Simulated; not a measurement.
**B2H2 (triplet): from Hartree-Fock to the top rungs at distance B1–B2 = 1.585 Å, 6-31G**

How much of the correlation energy of B2H2 (triplet) does each wave-function method recover here?

The runs use an electronic-structure code, Gaussian basis; 6-31G, core rule «outside noble gas», up to 2 orbitals frozen.

The runs, in order: UHF; CCSD(T) on ROHF; CCSD(T) on UHF; BCCD(T) on ROHF; CISD; CCSDT(Q) on ROHF; CCSDT(Q) on UHF; CISDTQ; CASSCF and MRCISD+Q, 4 electrons in 4 orbitals; CASSCF and NEVPT2, 4 electrons in 4 orbitals; CASSCF and MRCISD+Q, 8 electrons in 10 orbitals; CASSCF and NEVPT2, 8 electrons in 10 orbitals; Full CI.

11 further runs of the same task are left out: 10 that didn't finish, 1 set aside as unsound or not needed.

## (1) The system

The geometry derives from a PBE0/def2-TZVP stationary point (not a proven minimum). One bond is set to the value named and the two fragments are kept rigid.

4 atoms, charge 0, spin multiplicity 3.

Atoms are counted from 1 here; the program's logs count them from 0.

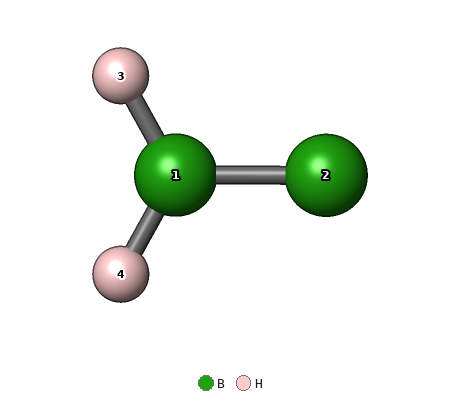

The structure; boron green, hydrogen pink; atoms are numbered from 1 in the order of the file.

In the tables R marks a restricted open-shell determinant and U an unrestricted one; 'valence' is the active space of 8 electrons in 10 orbitals; 'pair' is the active space of 4 electrons in 4 orbitals; energies count from the table's Hartree-Fock row.

## (2) UHF

Contents of in.yaml:

```yaml
crystal:
  periodic: [false, false, false]
  atoms:
    - {symbol: B, position_ang: [0.000000, 0.000000, 0.675628]}
    - {symbol: B, position_ang: [0.000000, 0.000000, -0.909454]}
    - {symbol: H, position_ang: [0.000000, 1.047868, 1.253990]}
    - {symbol: H, position_ang: [0.000000, -1.047868, 1.253990]}
basis:
  gaussian: {orbitals: 6-31G}
magnetization: {spin_polarized: true, initial_magnetization: 2}
hamiltonian: {xc: hf}
output: {orbitals: {seedname: orbitals}}
```

Started as:

```bash
$ dft run in.yaml --threads 1 --pin off --events-out ev --progress --plain --max-ram 2393MiB
```

Output:

```text
Functional definition: HF
  name "HF"
  cite "Fock, Z. Phys. 61, 126 (1930) doi:10.1007/BF01340294"
  parent pbe
  exchange = exact_x
  correlation = 0
316 factors; integrals over basis functions are off by at most 2.6e-4 eV
mean field evaluation 1: about -1369.0145 eV, gradient 1.0e1 eV
mean field evaluation 2: about -1369.0167 eV, gradient 1.0e1 eV
mean field evaluation 4: about -1370.4147 eV, gradient 2.1e0 eV
mean field evaluation 8: about -1370.6743 eV, gradient 2.0e-1 eV
mean field evaluation 16: about -1370.1461 eV, gradient 1.5e0 eV
mean field -1370.67574414 eV, -50.3714045198 hartree, gradient 1.1e-5 eV, S^2 2.002683; 0 other end points of the search recorded, 0 dependent functions left out
reference -1370.67574414 eV, -50.3714045198 hartree; 7, 5 occupied and 15, 17 virtual orbitals, 316 factors
Total energy: -1370.67574414 eV, -50.3714045198 hartree
```

Wall time 0.66 s (1 thread of Arm Neoverse V1, shared host).

From the report: ⟨S²⟩ of the determinant 2.003 (pure triplet: 2.00).

## (3) CCSD(T) on ROHF

Edit in.yaml of step 2 so:

```diff
@@ -9,4 +9,3 @@
   gaussian: {orbitals: 6-31G}
-magnetization: {spin_polarized: true, initial_magnetization: 2}
-hamiltonian: {xc: hf}
-output: {orbitals: {seedname: orbitals}}
+magnetization: {spin_polarized: false, initial_magnetization: 2}
+correlation: {method: ccsd_t, electrons: outside_noble_gas}
```

Same command.

Output, shortened:

```text
Functional definition: HF
  name "HF"
  cite "Fock, Z. Phys. 61, 126 (1930) doi:10.1007/BF01340294"
  parent pbe
[...]
316 factors; integrals over basis functions are off by at most 2.6e-4 eV
[...]
mean field -1370.65934552 eV, -50.3708018815 hartree, gradient 2.8e-6 eV, S^2 2.000000; 4 other end points of the search recorded, 0 dependent functions left out
[...]
determinant -1370.65934552 eV, -50.3708018815 hartree, with singles and doubles -1373.38572384 eV, -50.4709944367 hartree
determinant -1369.17574728 eV, -50.3162806520 hartree, with singles and doubles -1371.55543375 eV, -50.4037325168 hartree
determinant -1367.20375644 eV, -50.2438113251 hartree, with singles and doubles -1370.38218774 eV, -50.3606165212 hartree
2 core orbitals not correlated: weight in the atoms' cores, before any rotation towards them, 1.000 or more for the frozen orbitals, at most 0.000 for the correlated occupied ones
reference -1370.65934552 eV, -50.3708018815 hartree; 5, 3 occupied and 15, 17 virtual orbitals, 316 factors
second order -2.01251846 eV of doubles, -0.00922922 eV of singles
cycle   1  -2.72645021 eV  change   -7.2e-5 eV  update   6.6e-4
[...]
cycle   7  -2.72639057 eV  change   -6.5e-6 eV  update   2.6e-6
perturbative correction -0.07049695 eV, -0.0025907152 hartree
Total energy: -1373.45623304 eV, -50.4735856022 hartree
```

It took 0.51 s on 1 thread of Arm Neoverse V1, shared host.

From the report: correlation -2.7969 eV; T1 0.033; largest double amplitude 0.07.

## (4) CCSD(T) on UHF

Edit in.yaml of step 3 so:

```diff
@@ -9,3 +9,3 @@
   gaussian: {orbitals: 6-31G}
-magnetization: {spin_polarized: false, initial_magnetization: 2}
+magnetization: {spin_polarized: true, initial_magnetization: 2}
 correlation: {method: ccsd_t, electrons: outside_noble_gas}
```

The command is unchanged.

Output, shortened:

```text
Functional definition: HF
  name "HF"
  cite "Fock, Z. Phys. 61, 126 (1930) doi:10.1007/BF01340294"
  parent pbe
[...]
316 factors; integrals over basis functions are off by at most 2.6e-4 eV
[...]
mean field -1370.67574414 eV, -50.3714045198 hartree, gradient 6.6e-6 eV, S^2 2.002683; 4 other end points of the search recorded, 0 dependent functions left out
determinant -1370.67574414 eV, -50.3714045198 hartree, with singles and doubles -1373.38687837 eV, -50.4710368650 hartree
determinant -1369.19337214 eV, -50.3169283535 hartree, with singles and doubles -1371.55578863 eV, -50.4037455582 hartree
determinant -1367.67296777 eV, -50.2610545236 hartree, with singles and doubles -1370.36450733 eV, -50.3599667779 hartree
2 core orbitals not correlated: weight in the atoms' cores, before any rotation towards them, 1.000 or more for the frozen orbitals, at most 0.000 for the correlated occupied ones
reference -1370.67574414 eV, -50.3714045198 hartree; 5, 3 occupied and 15, 17 virtual orbitals, 316 factors
second order -2.01598270 eV of doubles, -0.00000000 eV of singles
cycle   1  -2.71120324 eV  change   -6.9e-5 eV  update   6.2e-4
[...]
cycle   7  -2.71114747 eV  change   -6.1e-6 eV  update   2.5e-6
perturbative correction -0.07006255 eV, -0.0025747512 hartree
Total energy: -1373.45695416 eV, -50.4736121028 hartree
```

It took 0.51 s on 1 thread of Arm Neoverse V1, shared host.

From the report: ⟨S²⟩ of the determinant 2.003 (pure triplet: 2.00); correlation -2.7812 eV; T1 0.030; largest double amplitude 0.07.

## (5) BCCD(T) on ROHF

Edit in.yaml of step 4 so:

```diff
@@ -9,3 +9,3 @@
   gaussian: {orbitals: 6-31G}
-magnetization: {spin_polarized: true, initial_magnetization: 2}
-correlation: {method: ccsd_t, electrons: outside_noble_gas}
+magnetization: {spin_polarized: false, initial_magnetization: 2}
+correlation: {method: bccd_t, electrons: outside_noble_gas}
```

Same command.

Output, shortened:

```text
Functional definition: HF
  name "HF"
  cite "Fock, Z. Phys. 61, 126 (1930) doi:10.1007/BF01340294"
  parent pbe
[...]
316 factors; integrals over basis functions are off by at most 2.6e-4 eV
[...]
mean field -1370.65934552 eV, -50.3708018815 hartree, gradient 2.8e-6 eV, S^2 2.000000; 4 other end points of the search recorded, 0 dependent functions left out
[...]
determinant -1370.65934552 eV, -50.3708018815 hartree, with singles and doubles -1373.38572384 eV, -50.4709944367 hartree
determinant -1369.17574728 eV, -50.3162806520 hartree, with singles and doubles -1371.55543375 eV, -50.4037325168 hartree
determinant -1367.20375644 eV, -50.2438113251 hartree, with singles and doubles -1370.38218774 eV, -50.3606165212 hartree
2 core orbitals not correlated: weight in the atoms' cores, before any rotation towards them, 1.000 or more for the frozen orbitals, at most 0.000 for the correlated occupied ones
reference -1370.65934552 eV, -50.3708018815 hartree; 5, 3 occupied and 15, 17 virtual orbitals, 316 factors
second order -2.01251846 eV of doubles, -0.00922922 eV of singles
cycle   1  -2.72786299 eV  change   -1.5e-3 eV  update   7.5e-3
[...]
cycle   9  -2.72464020 eV  change    1.9e-6 eV  update   4.6e-6
perturbative correction -0.07483157 eV, -0.0027500096 hartree
Total energy: -1373.45881730 eV, -50.4736805718 hartree
```

It took 0.63 s on 1 thread of Arm Neoverse V1, shared host.

From the report: correlation -2.7995 eV; largest double amplitude 0.07.

## (6) CISD

Edit in.yaml of step 5 so:

```diff
@@ -10,2 +10,2 @@
 magnetization: {spin_polarized: false, initial_magnetization: 2}
-correlation: {method: bccd_t, electrons: outside_noble_gas}
+correlation: {active_space: {ras: {orbitals: [3, 2, 15], electrons: 8, max_holes: 2, max_particles: 2}, fixed_orbitals: true}}
```

Same command.

Output:

```text
Functional definition: HF
  name "HF"
  cite "Fock, Z. Phys. 61, 126 (1930) doi:10.1007/BF01340294"
  parent pbe
  exchange = exact_x
  correlation = 0
316 factors; integrals over basis functions are off by at most 2.6e-4 eV
mean field evaluation 1: about -1369.0562 eV, gradient 1.1e1 eV
mean field evaluation 2: about -1369.0576 eV, gradient 1.1e1 eV
mean field evaluation 4: about -1370.4682 eV, gradient 2.2e0 eV
mean field evaluation 8: about -1370.6591 eV, gradient 1.6e-1 eV
mean field evaluation 16: about -1369.8753 eV, gradient 2.7e0 eV
mean field -1370.65934552 eV, -50.3708018815 hartree, gradient 2.8e-6 eV, S^2 2.000000; 2 other end points of the search recorded, 0 dependent functions left out
reference -1370.65934552 eV, -50.3708018815 hartree; 7, 5 occupied and 15, 17 virtual orbitals, 316 factors
state -1373.27398018 eV, -50.4668879330 hartree
Total energy: -1373.27398018 eV, -50.4668879330 hartree
```

Run time: 0.63 s. Hardware: 1 thread of Arm Neoverse V1, shared host.

From the report: 5,142 determinants.

## (7) CCSDT(Q) on ROHF

Edit in.yaml of step 6 so:

```diff
@@ -10,2 +10,2 @@
 magnetization: {spin_polarized: false, initial_magnetization: 2}
-correlation: {active_space: {ras: {orbitals: [3, 2, 15], electrons: 8, max_holes: 2, max_particles: 2}, fixed_orbitals: true}}
+correlation: {method: ccsdt_q, electrons: outside_noble_gas}
```

Same command.

Output, shortened:

```text
Functional definition: HF
  name "HF"
  cite "Fock, Z. Phys. 61, 126 (1930) doi:10.1007/BF01340294"
  parent pbe
[...]
505 factors; integrals over basis functions are off by at most 1.9e-7 eV
[...]
mean field -1370.65938316 eV, -50.3708032648 hartree, gradient 2.8e-6 eV, S^2 2.000000; 4 other end points of the search recorded, 0 dependent functions left out
[...]
determinant -1370.65938316 eV, -50.3708032648 hartree, with singles and doubles -1373.38576847 eV, -50.4709960768 hartree
determinant -1369.17575406 eV, -50.3162809010 hartree, with singles and doubles -1371.55544900 eV, -50.4037330770 hartree
determinant -1367.20379431 eV, -50.2438127168 hartree, with singles and doubles -1370.38222559 eV, -50.3606179122 hartree
2 core orbitals not correlated: weight in the atoms' cores, before any rotation towards them, 1.000 or more for the frozen orbitals, at most 0.000 for the correlated occupied ones
reference -1370.65938316 eV, -50.3708032648 hartree; 5, 3 occupied and 15, 17 virtual orbitals, 505 factors
second order -2.01254619 eV of doubles, -0.00922960 eV of singles
cycle   1  -2.44562424 eV  change   -4.2e-1 eV  update   6.5e-2
[...]
cycle  17  -2.82297932 eV  change    3.6e-7 eV  update   3.6e-7
perturbative correction -0.00262357 eV, -0.0000964144 hartree
Total energy: -1373.48498605 eV, -50.4746422558 hartree
```

Wall time 3.3 s (1 thread of Arm Neoverse V1, shared host).

From the report: correlation -2.8256 eV; T1 0.036; largest double amplitude 0.08.

## (8) CCSDT(Q) on UHF

Edit in.yaml of step 7 so:

```diff
@@ -9,3 +9,3 @@
   gaussian: {orbitals: 6-31G}
-magnetization: {spin_polarized: false, initial_magnetization: 2}
+magnetization: {spin_polarized: true, initial_magnetization: 2}
 correlation: {method: ccsdt_q, electrons: outside_noble_gas}
```

The command is unchanged.

Output, shortened:

```text
Functional definition: HF
  name "HF"
  cite "Fock, Z. Phys. 61, 126 (1930) doi:10.1007/BF01340294"
  parent pbe
[...]
505 factors; integrals over basis functions are off by at most 1.9e-7 eV
[...]
mean field -1370.67578262 eV, -50.3714059340 hartree, gradient 6.6e-6 eV, S^2 2.002683; 4 other end points of the search recorded, 0 dependent functions left out
determinant -1370.67578262 eV, -50.3714059340 hartree, with singles and doubles -1373.38692344 eV, -50.4710385215 hartree
determinant -1369.19337938 eV, -50.3169286195 hartree, with singles and doubles -1371.55580393 eV, -50.4037461205 hartree
determinant -1367.67300227 eV, -50.2610557914 hartree, with singles and doubles -1370.36454528 eV, -50.3599681724 hartree
2 core orbitals not correlated: weight in the atoms' cores, before any rotation towards them, 1.000 or more for the frozen orbitals, at most 0.000 for the correlated occupied ones
reference -1370.67578262 eV, -50.3714059340 hartree; 5, 3 occupied and 15, 17 virtual orbitals, 505 factors
second order -2.01601041 eV of doubles, -0.00000000 eV of singles
cycle   1  -2.43756883 eV  change   -4.2e-1 eV  update   6.4e-2
[...]
cycle  17  -2.80687357 eV  change    3.7e-7 eV  update   3.6e-7
perturbative correction -0.00277530 eV, -0.0001019903 hartree
Total energy: -1373.48543149 eV, -50.4746586254 hartree
```

It took 3 s on 1 thread of Arm Neoverse V1, shared host.

From the report: ⟨S²⟩ of the determinant 2.003 (pure triplet: 2.00); correlation -2.8096 eV; T1 0.033; largest double amplitude 0.08.

## (9) CISDTQ

Edit in.yaml of step 8 so:

```diff
@@ -9,3 +9,3 @@
   gaussian: {orbitals: 6-31G}
-magnetization: {spin_polarized: true, initial_magnetization: 2}
-correlation: {method: ccsdt_q, electrons: outside_noble_gas}
+magnetization: {spin_polarized: false, initial_magnetization: 2}
+correlation: {active_space: {ras: {orbitals: [3, 2, 15], electrons: 8, max_holes: 4, max_particles: 4}, fixed_orbitals: true}}
```

Launched as before.

Output:

```text
Functional definition: HF
  name "HF"
  cite "Fock, Z. Phys. 61, 126 (1930) doi:10.1007/BF01340294"
  parent pbe
  exchange = exact_x
  correlation = 0
316 factors; integrals over basis functions are off by at most 2.6e-4 eV
mean field evaluation 1: about -1369.0562 eV, gradient 1.1e1 eV
mean field evaluation 2: about -1369.0576 eV, gradient 1.1e1 eV
mean field evaluation 4: about -1370.4682 eV, gradient 2.2e0 eV
mean field evaluation 8: about -1370.6591 eV, gradient 1.6e-1 eV
mean field evaluation 16: about -1369.8753 eV, gradient 2.7e0 eV
mean field -1370.65934552 eV, -50.3708018815 hartree, gradient 2.8e-6 eV, S^2 2.000000; 2 other end points of the search recorded, 0 dependent functions left out
reference -1370.65934552 eV, -50.3708018815 hartree; 7, 5 occupied and 15, 17 virtual orbitals, 316 factors
state -1373.48018955 eV, -50.4744659878 hartree
Total energy: -1373.48018955 eV, -50.4744659878 hartree
```

Run time: 4.9 s. Hardware: 1 thread of Arm Neoverse V1, shared host.

From the report: 486,402 determinants.

## (10) CASSCF and MRCISD+Q, 4 electrons in 4 orbitals

Edit in.yaml of step 9 so:

```diff
@@ -10,2 +10,2 @@
 magnetization: {spin_polarized: false, initial_magnetization: 2}
-correlation: {active_space: {ras: {orbitals: [3, 2, 15], electrons: 8, max_holes: 4, max_particles: 4}, fixed_orbitals: true}}
+correlation: {method: fic_mrcisd_q, electrons: outside_noble_gas, active_space: {window: {electrons: 4, orbitals: 4}}}
```

The command is unchanged.

Output, shortened:

```text
Functional definition: HF
  name "HF"
  cite "Fock, Z. Phys. 61, 126 (1930) doi:10.1007/BF01340294"
  parent pbe
[...]
316 factors; integrals over basis functions are off by at most 2.6e-4 eV
[...]
mean field -1370.65934552 eV, -50.3708018815 hartree, gradient 2.8e-6 eV, S^2 2.000000; 2 other end points of the search recorded, 0 dependent functions left out
reference -1370.65934552 eV, -50.3708018815 hartree; 7, 5 occupied and 15, 17 virtual orbitals, 316 factors
state -1371.03979117 eV, -50.3847830015 hartree
contracted CI cycle   1: correlation 0.00000000 eV, 0.0000000000 hartree, residual 1.02e1 eV
contracted CI cycle   2: correlation -2.10335462 eV, -0.0772968567 hartree, residual 1.99e0 eV
contracted CI cycle   3: correlation -2.22239921 eV, -0.0816716646 hartree, residual 8.62e-1 eV
contracted CI cycle   4: correlation -2.24699703 eV, -0.0825756177 hartree, residual 3.93e-1 eV
contracted CI cycle   5: correlation -2.25169975 eV, -0.0827484394 hartree, residual 1.71e-1 eV
contracted CI cycle   6: correlation -2.25239382 eV, -0.0827739462 hartree, residual 5.82e-2 eV
contracted CI cycle   7: correlation -2.25246972 eV, -0.0827767355 hartree, residual 1.94e-2 eV
contracted CI cycle   8: correlation -2.25247784 eV, -0.0827770339 hartree, residual 7.58e-3 eV
contracted CI cycle   9: correlation -2.25247901 eV, -0.0827770770 hartree, residual 2.74e-3 eV
contracted CI cycle  10: correlation -2.25247919 eV, -0.0827770833 hartree, residual 1.02e-3 eV
state -1371.03979117 eV, -50.3847830015 hartree; corrected -1373.45113929 eV, -50.4733984101 hartree
Total energy: -1373.45113929 eV, -50.4733984101 hartree
```

Wall time 0.48 s (1 thread of Arm Neoverse V1, shared host).

From the report: 18 determinants; active occupations 1.98, 1.00, 1.00, 0.02.

## (11) CASSCF and NEVPT2, 4 electrons in 4 orbitals

Edit in.yaml of step 10 so:

```diff
@@ -10,2 +10,2 @@
 magnetization: {spin_polarized: false, initial_magnetization: 2}
-correlation: {method: fic_mrcisd_q, electrons: outside_noble_gas, active_space: {window: {electrons: 4, orbitals: 4}}}
+correlation: {method: sc_nevpt2, electrons: outside_noble_gas, active_space: {window: {electrons: 4, orbitals: 4}}}
```

Launched as before.

Output:

```text
Functional definition: HF
  name "HF"
  cite "Fock, Z. Phys. 61, 126 (1930) doi:10.1007/BF01340294"
  parent pbe
  exchange = exact_x
  correlation = 0
316 factors; integrals over basis functions are off by at most 2.6e-4 eV
mean field evaluation 1: about -1369.0562 eV, gradient 1.1e1 eV
mean field evaluation 2: about -1369.0576 eV, gradient 1.1e1 eV
mean field evaluation 4: about -1370.4682 eV, gradient 2.2e0 eV
mean field evaluation 8: about -1370.6591 eV, gradient 1.6e-1 eV
mean field evaluation 16: about -1369.8753 eV, gradient 2.7e0 eV
mean field -1370.65934552 eV, -50.3708018815 hartree, gradient 2.8e-6 eV, S^2 2.000000; 2 other end points of the search recorded, 0 dependent functions left out
reference -1370.65934552 eV, -50.3708018815 hartree; 7, 5 occupied and 15, 17 virtual orbitals, 316 factors
state -1371.03979117 eV, -50.3847830015 hartree
state -1371.03979117 eV, -50.3847830015 hartree; corrected -1372.71221159 eV, -50.4462433182 hartree
Total energy: -1372.71221159 eV, -50.4462433182 hartree
```

It took 0.24 s on 1 thread of Arm Neoverse V1, shared host.

From the report: 18 determinants; active occupations 1.98, 1.00, 1.00, 0.02.

## (12) CASSCF and MRCISD+Q, 8 electrons in 10 orbitals

Edit in.yaml of step 11 so:

```diff
@@ -10,2 +10,2 @@
 magnetization: {spin_polarized: false, initial_magnetization: 2}
-correlation: {method: sc_nevpt2, electrons: outside_noble_gas, active_space: {window: {electrons: 4, orbitals: 4}}}
+correlation: {method: fic_mrcisd_q, electrons: outside_noble_gas, active_space: {window: {electrons: 8, orbitals: 10}, shells: [{species: B, l: s, shell: 2}, {species: B, l: p, shell: 2}, {species: H, l: s, shell: 1}]}}
```

Launched as before.

Output, shortened:

```text
Functional definition: HF
  name "HF"
  cite "Fock, Z. Phys. 61, 126 (1930) doi:10.1007/BF01340294"
  parent pbe
[...]
505 factors; integrals over basis functions are off by at most 1.9e-7 eV
[...]
mean field -1370.65938316 eV, -50.3708032648 hartree, gradient 2.8e-6 eV, S^2 2.000000; 2 other end points of the search recorded, 0 dependent functions left out
reference -1370.65938316 eV, -50.3708032648 hartree; 7, 5 occupied and 15, 17 virtual orbitals, 505 factors
state -1372.60192891 eV, -50.4421905045 hartree
contracted CI cycle   1: correlation 0.00000000 eV, 0.0000000000 hartree, residual 6.36e0 eV
contracted CI cycle   2: correlation -0.81766854 eV, -0.0300487647 hartree, residual 1.45e0 eV
contracted CI cycle   3: correlation -0.85502038 eV, -0.0314214193 hartree, residual 2.86e-1 eV
contracted CI cycle   4: correlation -0.85654109 eV, -0.0314773046 hartree, residual 6.62e-2 eV
contracted CI cycle   5: correlation -0.85661243 eV, -0.0314799263 hartree, residual 1.50e-2 eV
contracted CI cycle   6: correlation -0.85661605 eV, -0.0314800593 hartree, residual 3.29e-3 eV
contracted CI cycle   7: correlation -0.85661622 eV, -0.0314800656 hartree, residual 7.32e-4 eV
state -1372.60192891 eV, -50.4421905045 hartree; corrected -1373.47547186 eV, -50.4742926159 hartree
Total energy: -1373.47547186 eV, -50.4742926159 hartree
Checks for a lower state left out: starts, orbital_swaps
```

Wall time 6 s (1 thread of Arm Neoverse V1, shared host); peak memory 0.51 GiB.

From the report: 11,000 determinants; active occupations 1.98, 1.97, 1.96, 1.00, 0.99, 0.03, 0.03, 0.02, 0.02, 0.02.

[end of part 1 of 2]
